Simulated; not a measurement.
**Collinear magnetic orders of HfCo**

Wanted: the moments of HfCo and the energy of each order that was tried.

Main program and level: unnamed code; PBEsol; plane-wave spin-polarised DFT, collinear, PAW, self-consistent single point; PAW set soft_1.

In doubt: warnings of the run leave room for a lower electronic state (steps 4, 5), so energies may not be the lowest and differences between runs may mislead.

## (1) Starting point

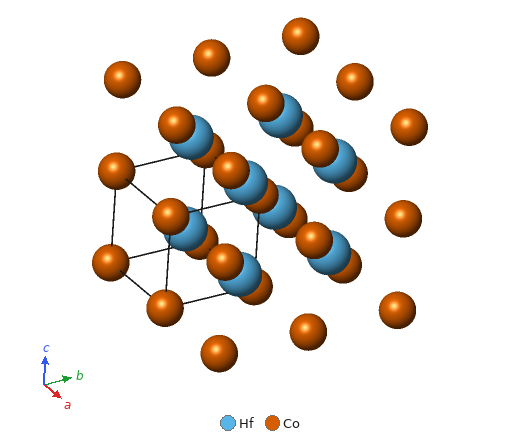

Start, viewed from a free direction; hafnium blue, cobalt orange. 2×2×2 cells are drawn. Some periodic images of atoms are drawn too.

## (2) Start 1: ferro +

The density is converged from the given moments; the state reached depends on that start.

All moments start parallel, the simplest order.

Contents of input.yaml:

```yaml
crystal:
  lattice:
    - [3.164, 0.0, 0.0]
    - [0.0, 3.164, 0.0]
    - [0.0, 0.0, 3.164]
  atoms:
    - { symbol: Hf, position: [0.5, 0.5, 0.5] }
    - { symbol: Co, position: [0.0, 0.0, 0.0], spin: 2.0 }
magnetization:
  spin_polarized: true
kpoints:
  mp_grid: { grid: [12, 12, 12] }
hamiltonian:
  xc: pbesol
  pseudopotentials: { kind: paw, paw: { folder: soft_1 }, xc_functional: pbe }
scf:
  occupations: { method: fermi_dirac, width: 0.1 }
  lower_state_search: "off"
checkpoint:
  write: ground.run
  compress: false
  write_wavefunctions: false
  write_every: 100000
```

Launch:

```sh
$ dft run input.yaml --threads 4 --pin off --max-ram 8192MiB --backend cpu --events-out ev --progress --plain --runs-dir out
```

Numbers of over 12 decimals in the logs are rounded to 6 here.

Log:

```text
Engine: dft, aarch64-unknown-linux-gnu
Pseudopotentials: kind: paw
Pseudopotential: Hf, paw, valence charge 26, recommended cutoff 420 eV (normal), soft_1/Hf.paw
Pseudopotential: Co, paw, valence charge 17, recommended cutoff 420 eV (normal), soft_1/Co.paw
Functional definition: PBEsol
  exchange = pbesol_x
  correlation = pbesol_c
Crystal: 2 atoms, lattice volume = 31.674 Å³
Basis set: ecut = 420 eV, 619 PW (Γ)
Bands: 27, of which v1, the nominal top of the filled ones, is band 22 counted from 1 (21 counted from 0)
Symmetry: 48 space group operations
Space group: Pm-3m (ITA 221), of the structure as read, at distance tolerance 3.2e-5 Å
Magnetic group: BNS 221.92 (UNI 1594), of the structure as read, at distance tolerance 3.2e-5 Å
k-points: 84 of 1728
Non-local potential: Hf, projectors of the file, l = 0: 3, l = 1: 2, l = 2: 2, l = 3: 3
Non-local potential: Co, projectors of the file, l = 0: 3, l = 1: 2, l = 2: 3, l = 3: 1
PAW form: soft (Blöchl's): semilocal exchange-correlation on the pseudo side does not see the compensation charge
PAW frozen core: Hf, regenerated for the run's functional, and the local potential with it (the file was generated under x = pbe(κ = 0.804, μ = 0.219515), c = pbe(β = 0.066725))
PAW frozen core: Co, regenerated for the run's functional, and the local potential with it (the file was generated under x = pbe(κ = 0.804, μ = 0.219515), c = pbe(β = 0.066725))
PAW one-centre angular grid: Hf, 590 points (default); XC on 64 Gauss nodes
PAW one-centre angular grid: Co, 590 points (default); XC on 64 Gauss nodes
Initial density: superposition of atomic densities (chi_scale 0.1, normalization cell)
Starting moments: Σ|m| = 2 μB on 1 of 2 sites
Initial wavefunctions: pseudopotential atomic-orbital guess
Functional: x = pbesol(κ = 0.804, μ = 0.123457), c = pbesol(β = 0.046)
SCF iter   1: F=—  HF=-20693.271784 eV  |F-HF|=—  |Δ(HF+E_count)|=         —  Δρ=1.69e-1 (↑3.63e-2 ↓1.69e-1)  dr2=9.36e0  dr2_m=2.42e0  M=0.598 μB ∫|m|=0.842 μB  β_m=0.30  ethr=3.10e-3  ⟨swp⟩=5.2  Hψ=16762  notcnv=0
preconditioner: auto → Kerker (q_TF=auto, 2.871 Å⁻¹)  [metal: Δε(μ)=0.008 eV  Ē_g=14.179 eV  σ=0.100 eV  W_gap=0.02  n_scr=18 (ndim 8)  ℏωp=37.9 eV  f_vac=0.000  D(μ)=1.47/eV (n_scr^D=18)]
spin=Collinear: Kerker preconditioning applied to the charge; magnetization (m = ρ↑ − ρ↓) channel mixes plain (no charge-response kernel on spin).
SCF iter   2: F=—  HF=-20692.972392 eV  |F-HF|=—  |Δ(HF+E_count)|=   2.99e-1  Δρ=8.19e-2 (↑8.19e-2 ↓3.35e-2)  dr2=2.06e0  dr2_m=3.05e-1  M=0.949 μB ∫|m|=1.319 μB  β_m=0.30  ethr=3.10e-3  ⟨swp⟩=3.4  Hψ=9671  notcnv=0
SCF iter   3: F=—  HF=-20692.757972 eV  |F-HF|=—  |Δ(HF+E_count)|=   2.14e-1  Δρ=6.79e-2 (↑2.89e-2 ↓6.79e-2)  dr2=1.63e0  dr2_m=5.57e-1  M=0.712 μB ∫|m|=1.011 μB  β_m=0.30  ethr=3.10e-3  ⟨swp⟩=2.9  Hψ=7791  notcnv=0
SCF iter   4: F=—  HF=-20692.589707 eV  |F-HF|=—  |Δ(HF+E_count)|=   1.68e-1  Δρ=4.76e-2 (↑4.76e-2 ↓3.14e-2)  dr2=1.79e0  dr2_m=3.64e-2  M=0.934 μB ∫|m|=1.301 μB  β_m=0.30  ethr=3.10e-3  ⟨swp⟩=2.8  Hψ=7122  notcnv=0
SCF iter   5: F=—  HF=-20692.526157 eV  |F-HF|=—  |Δ(HF+E_count)|=   6.36e-2  Δρ=2.27e-2 (↑2.27e-2 ↓9.97e-3)  dr2=5.18e-2  dr2_m=7.33e-2  M=0.846 μB ∫|m|=1.174 μB  β_m=0.30  ethr=3.10e-3  ⟨swp⟩=2.0  Hψ=6515  notcnv=0
SCF iter   6: F=—  HF=-20692.544048 eV  |F-HF|=—  |Δ(HF+E_count)|=   1.79e-2  Δρ=1.69e-2 (↑1.69e-2 ↓8.81e-3)  dr2=2.46e-2  dr2_m=4.65e-2  M=0.832 μB ∫|m|=1.157 μB  β_m=0.30  ethr=1.21e-4  ⟨swp⟩=2.3  Hψ=6567  notcnv=0
SCF iter   7: F=—  HF=-20692.540605 eV  |F-HF|=—  |Δ(HF+E_count)|=   3.44e-3  Δρ=1.81e-2 (↑7.64e-3 ↓1.81e-2)  dr2=2.70e-2  dr2_m=4.70e-2  M=0.790 μB ∫|m|=1.105 μB  β_m=0.30  ethr=5.73e-5  ⟨swp⟩=2.1  Hψ=8247  notcnv=0
SCF iter   8: F=—  HF=-20692.545079 eV  |F-HF|=—  |Δ(HF+E_count)|=   4.47e-3  Δρ=2.11e-2 (↑3.88e-3 ↓2.11e-2)  dr2=8.69e-2  dr2_m=4.24e-2  M=0.756 μB ∫|m|=1.064 μB  β_m=0.30  ethr=5.73e-5  ⟨swp⟩=1.1  Hψ=4621  notcnv=0
SCF iter   9: F=—  HF=-20692.553125 eV  |F-HF|=—  |Δ(HF+E_count)|=   8.05e-3  Δρ=1.52e-2 (↑4.23e-3 ↓1.52e-2)  dr2=3.58e-2  dr2_m=2.67e-2  M=0.747 μB ∫|m|=1.048 μB  β_m=0.30  ethr=5.73e-5  ⟨swp⟩=1.4  Hψ=4687  notcnv=0
SCF iter  10: F=—  HF=-20692.555082 eV  |F-HF|=—  |Δ(HF+E_count)|=   1.96e-3  Δρ=1.13e-2 (↑4.17e-3 ↓1.13e-2)  dr2=1.50e-2  dr2_m=1.71e-2  M=0.740 μB ∫|m|=1.035 μB  β_m=0.30  ethr=5.73e-5  ⟨swp⟩=1.0  Hψ=4555  notcnv=0
[...]
spin-set hold released at iteration 13 (site moments contracting): the magnetisation degrees of freedom join the quasi-Newton model from the next iteration; the mixer history was flushed
[...]
SCF iter  16: F=—  HF=-20692.558315 eV  |F-HF|=—  |Δ(HF+E_count)|=   1.29e-4  Δρ=2.89e-3 (↑2.12e-3 ↓2.89e-3)  dr2=1.71e-4  dr2_m=1.82e-3  M=0.699 μB ∫|m|=0.965 μB  β_m=0.12  ethr=4.97e-7  ⟨swp⟩=2.0  Hψ=8347  notcnv=0
SCF iter  17: F=—  HF=-20692.558832 eV  |F-HF|=—  |Δ(HF+E_count)|=   5.17e-4  Δρ=1.90e-3 (↑1.90e-3 ↓1.31e-3)  dr2=7.75e-5  dr2_m=7.44e-4  M=0.681 μB ∫|m|=0.938 μB  β_m=0.24  ethr=3.98e-7  ⟨swp⟩=2.0  Hψ=6549  notcnv=0
SCF iter  18: F=—  HF=-20692.559633 eV  |F-HF|=—  |Δ(HF+E_count)|=   8.01e-4  Δρ=1.23e-3 (↑1.23e-3 ↓2.24e-4)  dr2=2.60e-4  dr2_m=1.28e-4  M=0.639 μB ∫|m|=0.873 μB  β_m=0.69  ethr=1.80e-7  ⟨swp⟩=2.5  Hψ=8754  notcnv=0
SCF iter  19: F=—  HF=-20692.559989 eV  |F-HF|=—  |Δ(HF+E_count)|=   3.56e-4  Δρ=1.07e-3 (↑8.10e-4 ↓1.07e-3)  dr2=8.59e-4  dr2_m=5.78e-6  M=0.601 μB ∫|m|=0.818 μB  β_m=0.85  ethr=1.80e-7  ⟨swp⟩=2.1  Hψ=8490  notcnv=0
SCF iter  20: F=—  HF=-20692.559998 eV  |F-HF|=—  |Δ(HF+E_count)|=   9.45e-6  Δρ=5.93e-4 (↑3.75e-4 ↓5.93e-4)  dr2=2.27e-4  dr2_m=3.56e-6  M=0.590 μB ∫|m|=0.804 μB  β_m=0.70  ethr=1.80e-7  ⟨swp⟩=2.1  Hψ=7098  notcnv=0
SCF iter  21: F=—  HF=-20692.559974 eV  |F-HF|=—  |Δ(HF+E_count)|=   2.44e-5  Δρ=7.03e-5 (↑4.95e-5 ↓7.03e-5)  dr2=2.52e-6  dr2_m=1.30e-7  M=0.585 μB ∫|m|=0.798 μB  β_m=0.74  ethr=1.80e-7  ⟨swp⟩=2.0  Hψ=6768  notcnv=0
SCF iter  22: F=—  HF=-20692.559976 eV  |F-HF|=—  |Δ(HF+E_count)|=   2.06e-6  Δρ=9.64e-5 (↑2.94e-5 ↓9.64e-5)  dr2=3.81e-6  dr2_m=4.38e-7  M=0.586 μB ∫|m|=0.799 μB  β_m=0.74  ethr=5.85e-9  ⟨swp⟩=2.6  Hψ=7801  notcnv=0
iter 23 did not close the SCF: its close was put off for a magnetic moment that had not settled (scf_convergence_deferred on its scf_iter line)
SCF iter  23: F=-20692.559976 eV  HF=-20692.559976 eV  |F-HF|=2.58e-9  |Δ(HF+E_count)|=   2.52e-7  Δρ=7.39e-6 (↑3.83e-6 ↓7.39e-6)  dr2=9.37e-9  dr2_m=7.46e-9  M=0.584 μB ∫|m|=0.798 μB  β_m=0.87  ethr=2.33e-10  ⟨swp⟩=4.0  Hψ=17228  notcnv=0
SCF iter  24: F=-20692.559976 eV  HF=-20692.559976 eV  |F-HF|=3.57e-10  |Δ(HF+E_count)|=   2.11e-8  Δρ=1.56e-6 (↑6.70e-7 ↓1.56e-6)  dr2=7.47e-10  dr2_m=2.24e-10  M=0.584 μB ∫|m|=0.797 μB  ethr=2.18e-11  ⟨swp⟩=2.1  Hψ=15049  notcnv=0
SCF 1 converged in 24 iterations: F = -20692.559976 eV  dr2 = 7.47e-10
  greatest PAW one-centre occupation: 1.001 electrons in one spin orbital (limit 2), on the Co atom at site 1 (counted from 0), in its partial waves of l = 1
SCF converged after 24 iterations
Magnetization: 0.5841 μB (21.7920 up, 21.2080 down)
Absolute magnetization: 0.7975 μB (∫|ρ↑−ρ↓|, with the PAW one-centre terms)
Spin contamination: 0.0439 ħ² per cell (⟨S²⟩ above its minimum at these occupations)
Per-site moments (μB) at R_I (Å): [(-0.043964, 1.130293), (0.688674, 1.130293)]
Free energy (F): -20692.559976 eV
Harris-Foulkes:  -20692.559976 eV  (|F-HF|=3.57e-10)
Internal energy: -20692.494439 eV  (E = F + TS)
E sigma→0 (E₀):  -20692.527207 eV
Entropy (-TS):   -0.065537 eV (-32.769 meV/atom)
Fermi energy:    19.189569 eV
--- Per-component energies (eV) ---
  E_band       = -215.895077
  E_kinetic    = 702.572012
  E_local      = -8736.270206  (includes V_loc(G=0)·N_el)
  E_nonlocal   = 502.750677
  E_hartree    = 4153.601903
  E_xc         = -356.660978
  E_vxc        = -373.488155  (∫ρ·V_xc dr)
  E_paw        = -9116.345218  (= ΣΔE_a)
  E_vpaw       = -618.664414  (= ΣTr[D̂ρ^β])
  E_aug_tail   = 0.000054  (compensation charges beyond the density's cutoff)
  E_ewald      = -7843.582158
  E_core_change = 1.439476  (= ΣΔE_core)
  E_smearing   = -0.065537  (= −TS)
  E_closure    = -0.000000  (closes the sum)
  Σ components = -20692.559976   (vs F -20692.559976, Δ=0.00e0)
```

Wall time 3.8 s (4 threads of Arm Neoverse V2, shared host); peak memory 0.39 GiB; 14 s of CPU time.

In the SCF lines HF is the Harris–Foulkes energy and dr2 the Hartree energy of the density residual, in eV; the loop may stop once dr2 is under the threshold and the program's other checks hold. Hψ counts applications of the Hamiltonian.

Site moment by atom:

```csv
atom,site moment (μB)
Hf1,-0.044
Co2,0.689
```

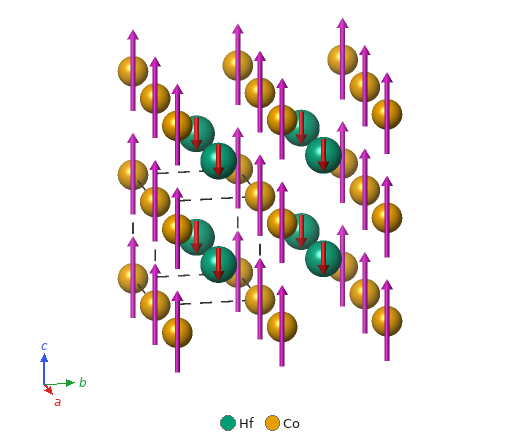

Site moment as arrows, the longest 0.689 μB. Up and down stand for the sign. Arrows give size and sign along the axis of quantisation, drawn up and down the page. Each arrow also spans its atom, so small moments look longer than they are. The two directions have two colours. 2×2×2 cells are drawn. Some periodic images of atoms are drawn too.

The run ends ferromagnetic, with moments up to 0.689 μB.

## (3) Order 2, typed as antiferro q=(1/2,1/2,1/2) +−

Wavevectors q are in fractions of the reciprocal vectors of the first cell as typed.

Now an order with opposed moments, at the same cutoff and smearing.

This order needs a doubled cell of 4 atoms.

input.yaml, the sections that differ from step 2:

```yaml
crystal:
  lattice:
    - [6.328, 0.0, 0.0]
    - [3.164, 3.164, 0.0]
    - [3.164, 0.0, 3.164]
  atoms:
    - { symbol: Hf, position: [0.75, 0.5, 0.5] }
    - { symbol: Hf, position: [0.25, 0.5, 0.5] }
    - { symbol: Co, position: [0.0, 0.0, 0.0], spin: 2.0 }
    - { symbol: Co, position: [0.5, 0.0, 0.0], spin: -2.0 }
kpoints:
  mp_grid: { grid: [6, 12, 12] }
# magnetization, hamiltonian, scf, checkpoint: as in step 2
```

Log:

```text
[...]
Crystal: 4 atoms, lattice volume = 63.349 Å³
Basis set: ecut = 420 eV, 1243 PW (Γ)
Bands: 54, of which v1, the nominal top of the filled ones, is band 43 counted from 1 (42 counted from 0)
Symmetry: 48 space group operations
[...]
k-points: 44 of 864
[...]
Starting moments: Σ|m| = 4 μB on 2 of 4 sites
Starting magnetic order: antiferromagnet; a translation exchanges its spin sublattices: spin-degenerate at every k-point
[...]
the translation (0.5, 0, 0) carries every atom to within crystal.symmetry.tolerance of an atom of its element with the starting moment reversed, but both spin channels are solved: the dense FFT box has an odd point count along it
SCF iter   1: F=—  HF=-41386.585645 eV  |F-HF|=—  |Δ(HF+E_count)|=         —  Δρ=1.21e-1 (↑1.21e-1 ↓1.21e-1)  dr2=1.91e1  dr2_m=4.65e0  M=-0.000 μB ∫|m|=1.549 μB  β_m=0.30  ethr=3.10e-3  ⟨swp⟩=6.0  Hψ=15233  notcnv=0  defer=27
[...]
SCF iter  25: F=-41385.100861 eV  HF=-41385.100861 eV  |F-HF|=1.85e-9  |Δ(HF+E_count)|=   3.84e-9  Δρ=2.14e-6 (↑2.14e-6 ↓7.32e-7)  dr2=2.78e-9  dr2_m=6.11e-10  M=0.000 μB ∫|m|=0.870 μB  ethr=1.09e-10  ⟨swp⟩=2.4  Hψ=12896  notcnv=0
SCF 1 converged in 25 iterations: F = -41385.100861 eV  dr2 = 2.78e-9
[...]
SCF converged after 25 iterations
Magnetization: 0.0002 μB (43.0001 up, 42.9999 down)
Absolute magnetization: 0.8699 μB (∫|ρ↑−ρ↓|, with the PAW one-centre terms)
[...]
Per-site moments (μB) at R_I (Å): [(-5.861066204011972e-6, 1.130293), (-5.861066203981102e-6, 1.130293), (0.402194, 1.130293), (-0.402001, 1.130293)]
Free energy (F): -41385.100861 eV
[...]
Internal energy: -41384.960964 eV  (E = F + TS)
E sigma→0 (E₀):  -41385.030912 eV
Entropy (-TS):   -0.139897 eV (-34.974 meV/atom)
Fermi energy:    19.139921 eV
[...]
```

The job ended after 10 s (4 threads; peak memory 0.54 GiB).

Site moment by atom:

```csv
atom,site moment (μB)
Hf1,0.000
Hf2,0.000
Co3,0.402
Co4,-0.402
```

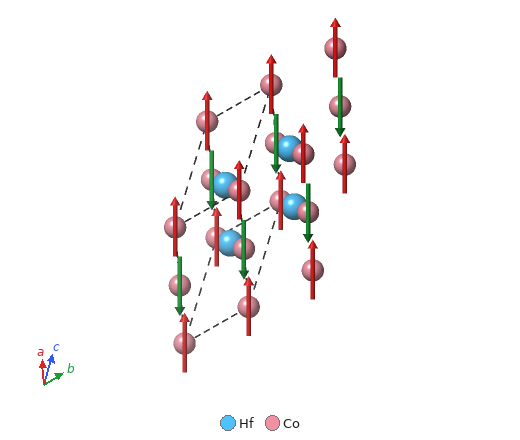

Site moment as arrows, the longest 0.402 μB. Up and down stand for the sign. Arrows give size and sign along the axis of quantisation, drawn up and down the page. The two directions have two colours. 1×2×1 cells are drawn. Some periodic images of atoms are drawn too.

The run ends antiferromagnetic, with moments up to 0.402 μB, 4.77 meV an atom above the first run in free energy.

## (4) Order 3, typed as antiferro q=(0,1/2,1/2) +−

The density is converged from the given moments; the state reached depends on that start.

The cell is doubled to 4 atoms to hold this order.

This run holds the same structure in another cell (a 6.328 → 3.164 Å, b 4.475 → 6.328 Å, α 60.0 → 45.0°, β 45.0 → 90.0°, γ 45.0 → 90.0°).

input.yaml, the sections that differ from step 3:

```yaml
crystal:
  lattice:
    - [3.164, 0.0, 0.0]
    - [0.0, 6.328, 0.0]
    - [0.0, 3.164, 3.164]
  atoms:
    - { symbol: Hf, position: [0.5, 0.0, 0.5] }
    - { symbol: Hf, position: [0.5, 0.5, 0.5] }
    - { symbol: Co, position: [0.0, 0.0, 0.0], spin: 2.0 }
    - { symbol: Co, position: [0.0, 0.5, 0.0], spin: -2.0 }
kpoints:
  mp_grid: { grid: [12, 6, 12] }
# magnetization, hamiltonian, scf, checkpoint: as in step 3
```

Log:

```text
[...]
Crystal: 4 atoms, lattice volume = 63.349 Å³
Basis set: ecut = 420 eV, 1243 PW (Γ)
Bands: 54, of which v1, the nominal top of the filled ones, is band 43 counted from 1 (42 counted from 0)
Symmetry: 16 space group operations
[...]
k-points: 112 of 864
[...]
Starting moments: Σ|m| = 4 μB on 2 of 4 sites
[...]
Absolute magnetization: 0.0091 μB (∫|ρ↑−ρ↓|, with the PAW one-centre terms)
[...]
Per-site moments (μB) at R_I (Å): [(1.1532655198892949e-7, 1.130293), (1.1532655132995238e-7, 1.130293), (0.00416768, 1.130293), (-0.00417011, 1.130293)]
Free energy (F): -41385.098934 eV
[...]
Internal energy: -41384.947076 eV  (E = F + TS)
E sigma→0 (E₀):  -41385.023005 eV
Entropy (-TS):   -0.151858 eV (-37.964 meV/atom)
Fermi energy:    19.146727 eV
[...]
[key lines of the parts left out:]
SCF converged after 49 iterations
Magnetization: -0.0000 μB (43.0000 up, 43.0000 down)
```

Run time: 58 s. Hardware: 4 threads; peak memory 0.76 GiB; 3.8 min of CPU time.

Site moment by atom:

```csv
atom,site moment (μB)
Hf1,0.0000
Hf2,0.0000
Co3,0.0042
Co4,-0.0042
```

The run ends non-magnetic by the rule used here (no moment over 0.15 μB; the largest is 0.004), 5.25 meV an atom above the first run in free energy.

## (5) Start 4: antiferro q=(0,0,1/2) +−

This order needs a doubled cell of 4 atoms.

This run holds the same structure in another cell (b 6.328 → 3.164 Å, c 4.475 → 6.328 Å, α 45.0 → 90.0°).

input.yaml, the sections that differ from step 4:

```yaml
crystal:
  lattice:
    - [3.164, 0.0, 0.0]
    - [0.0, 3.164, 0.0]
    - [0.0, 0.0, 6.328]
  atoms:
    - { symbol: Hf, position: [0.5, 0.5, 0.25] }
    - { symbol: Hf, position: [0.5, 0.5, 0.75] }
    - { symbol: Co, position: [0.0, 0.0, 0.0], spin: 2.0 }
    - { symbol: Co, position: [0.0, 0.0, 0.5], spin: -2.0 }
kpoints:
  mp_grid: { grid: [12, 12, 6] }
# magnetization, hamiltonian, scf, checkpoint: as in step 4
```

Log:

```text
[...]
Crystal: 4 atoms, lattice volume = 63.349 Å³
Basis set: ecut = 420 eV, 1229 PW (Γ)
Bands: 54, of which v1, the nominal top of the filled ones, is band 43 counted from 1 (42 counted from 0)
Symmetry: 16 space group operations
[...]
k-points: 112 of 864
[...]
Starting moments: Σ|m| = 4 μB on 2 of 4 sites
[...]
Absolute magnetization: 0.4695 μB (∫|ρ↑−ρ↓|, with the PAW one-centre terms)
[...]
Per-site moments (μB) at R_I (Å): [(-3.157533386554085e-6, 1.130293), (-3.157533386588724e-6, 1.130293), (0.219415, 1.130293), (-0.219288, 1.130293)]
Free energy (F): -41385.099139 eV
[...]
Internal energy: -41384.950196 eV  (E = F + TS)
E sigma→0 (E₀):  -41385.024667 eV
Entropy (-TS):   -0.148942 eV (-37.236 meV/atom)
Fermi energy:    19.149146 eV
[...]
[key lines of the parts left out:]
SCF converged after 36 iterations
Magnetization: 0.0001 μB (43.0001 up, 42.9999 down)
```

Elapsed: 35 s, on 4 threads; peak memory 0.76 GiB; 2.3 min of CPU time.

The run ends antiferromagnetic, with moments up to 0.219 μB, 5.20 meV an atom above the first run in free energy.

## (6) Ranking

Lowest of the starts tried; no proof of the ground state; «order kept» is no where a typed moment turned over or fell under 0.15 μB. Ranking, by row:

```csv
typed order,final state,order kept,energy over the lowest (meV an atom),energy (meV a magnetic atom),largest moment (μB),net moment (μB a cell),atoms
ferro +,ferromagnetic,yes,0,0,0.689,0.584,2
"antiferro q=(1/2,1/2,1/2) +-",antiferromagnetic,yes,4.773,9.545,0.402,0,4
"antiferro q=(0,0,1/2) +-",antiferromagnetic,yes,5.203,10.41,0.219,0,4
"antiferro q=(0,1/2,1/2) +-",non-magnetic,no,5.254,10.51,0.004,0,4
```

## (7) Check by the couplings

Couplings from a run on the lowest state (constrained moments), the nearest shells, then any above a tenth of the largest J:

```csv
pair,distance (Å),mean J (meV),range within the shell (meV)
Co–Co,3.16,1.34,0
Co–Co,4.47,0.704,0
Co–Co,5.48,0.123,0
Co–Co,6.33,-0.620,0
Co–Co,7.07,0.0893,0
Co–Co,7.75,-0.0118,0
Co–Co,8.95,0.0453,0
Co–Co,9.49,-0.201,0.94
```

With E = −Σ J e·e over ordered pairs, summed pair by pair out to 11.41 Å, the orders cost (meV a magnetic atom):

```csv
typed order,self-consistent,from the couplings
ferro +,0.0,0.0
"antiferro q=(1/2,1/2,1/2) +-",9.5,10.4
"antiferro q=(0,0,1/2) +-",10.4,16.8
```

## (8) Results

| Property | Result |
| --- | --- |
| lowest state found | ferromagnetic (typed ferro +) |
| largest site moment in that state | 0.689 μB |
| net moment a cell in that state | 0.58 μB |
| next state | antiferromagnetic, 9.55 meV a magnetic atom higher |

What this shows: Of the runs that finished, the ferromagnetic state from the start «ferro +» lies lowest, with moments up to 0.689 μB, 9.5 meV a magnetic atom below the next, an antiferromagnetic state. 1 of 4 starts lost or turned typed moments, so their energies belong to the state reached, not the one typed. A coupling run on the lowest state with moments reads a negative rotation (-3.3 meV a cell at q = (0.17, 0.17, 0.17) of its cell, a point of a coarse mesh), so another order, collinear or not, may lie lower; for orders in the ranking the self-consistent energies outweigh this reading. The couplings rank the orders as the self-consistent runs do; the largest miss is 6.41 meV, on an order at 10.4 meV. These are free energies at a smearing of 0.1 eV; extrapolated to zero width the step to the next state is 11.8 meV a magnetic atom.

To bear in mind: Only free energies at a smearing of 0.1 eV are compared; with states at the Fermi level the differences shift at zero width. Only 4 distinct collinear end states were compared; further patterns, canted and longer-period orders are not in the ranking. The cell is a database entry; whether it is the phase that this substance takes at low temperature was not checked, so the results belong to this structure alone. The program's own search for lower states was off in the run that this rests on.

[Logs and program files are shortened in this print: banners, set-up blocks, solver, clock and traceback lines can be left out without a mark of their own.]

[Logs are printed without paths, hosts, clocks, repeated set-up lines and the standing remarks that a program may print on its own settings, such as how far it seeks lower states.]

[Hosts, paths, dates, database ids (printed as entryN), source tags and the programs' standing remarks are cut or masked in the printed files.]

[Where a cell is said to come from a database of computed structures, the database is the Materials Project.]
